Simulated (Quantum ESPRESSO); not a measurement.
## HfB: single-point calculation

- system: HfB (Fm-3m, 2 atoms in the cell)
- method: Kohn-Sham DFT of a periodic cell, PBEsol, spin-orbit coupling, PseudoDojo 0.4 FR PBEsol stringent, no spin polarisation (Quantum ESPRESSO 7.5)

The structure derives from an entry of the Crystallography Open Database.

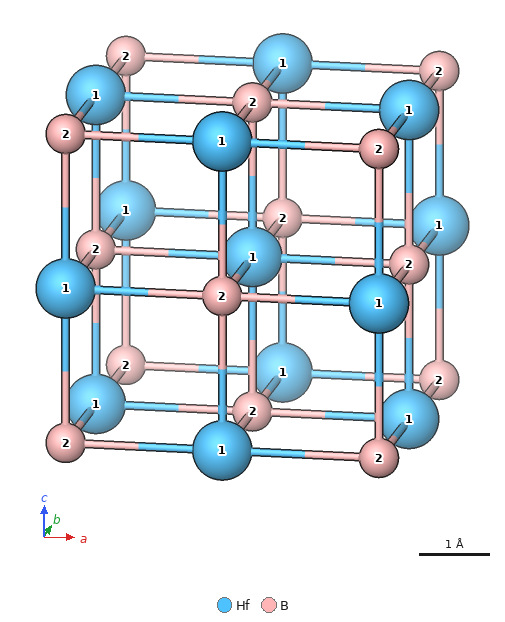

**Figure 1.** The structure (ball-and-stick view of the cell 4 times as large as that of the calculation, set on its symmetry axes, seen slightly off an axis; atoms are numbered from 1 in the order of the input). Near neighbours in the crystal (not all of them lie inside the picture): Hf has 6 B at 2.31 Å; B has 6 Hf at 2.31 Å.

Input:
```python
import numpy as np
from ase.calculators.espresso import Espresso, EspressoProfile
from ase import Atoms

atoms = Atoms(['Hf', 'B'],
              cell=[[0.0, 2.31, 2.31], [2.31, 0.0, 2.31], [2.31, 2.31, 0.0]],
              scaled_positions=[[0.5, 0.5, 0.5], [0.0, 0.0, 0.0]],
              pbc=True)

input_data = {
    'control': {'calculation': 'scf', 'prefix': 'pwscf', 'outdir': './tmp', 'tprnfor': True, 'tstress': True, 'disk_io': 'nowf'},
    'system': {'ecutwfc': 132.0, 'nbnd': 44, 'occupations': 'smearing', 'smearing': 'fd', 'degauss': 0.00367493, 'noncolin': True, 'lspinorb': True},
    'electrons': {'conv_thr': 4e-10, 'electron_maxstep': 120, 'mixing_beta': 0.5},
}
pseudopotentials = {'B': 'B.upf', 'Hf': 'Hf.upf'}
profile = EspressoProfile(command='pw.x', pseudo_dir='pseudo')
dft = Espresso(profile=profile, input_data=input_data, pseudopotentials=pseudopotentials, kpts=(10, 10, 10), koffset=(0, 0, 0))
atoms.calc = dft

print(f'energy {atoms.get_potential_energy():.8f} eV')
print('forces (eV/A)')
print(np.round(atoms.get_forces(), 6))
print('stress (eV/A^3, Voigt)')
print(np.round(atoms.get_stress(), 8))
print(f'Fermi level {dft.get_fermi_level():.4f} eV')
```

Machine: 1 thread of Arm Neoverse V1, 24 GiB of memory available, shared host.

Run as:
```bash
OMP_NUM_THREADS=1 python run.py
```

What the program printed:
```
energy -7810.89097243 eV
forces (eV/A)
[[ 0. -0. -0.]
 [ 0.  0. -0.]]
stress (eV/A^3, Voigt)
[-0.14136046 -0.14136046 -0.14136046  0.          0.          0.        ]
Fermi level 18.8686 eV
```

Summary:

| quantity | value |
| --- | --- |
| outcome | converged |
| space group (tolerance 0.01 Å) | Fm-3m (225) |
| electrons treated | 29 |
| free energy | −7810.8917 eV |
| Fermi energy | 18.869 eV |
| gap on the k-point mesh | none (metallic) |
| pressure | 22.65 GPa |
| largest force (length of the vector) | under 0.001 eV/Å |
| wall time | 5.9 min |
| peak memory | 0.4 GiB |

The cell is under a pressure of 23 GPa at this level, so it is not at its equilibrium volume.
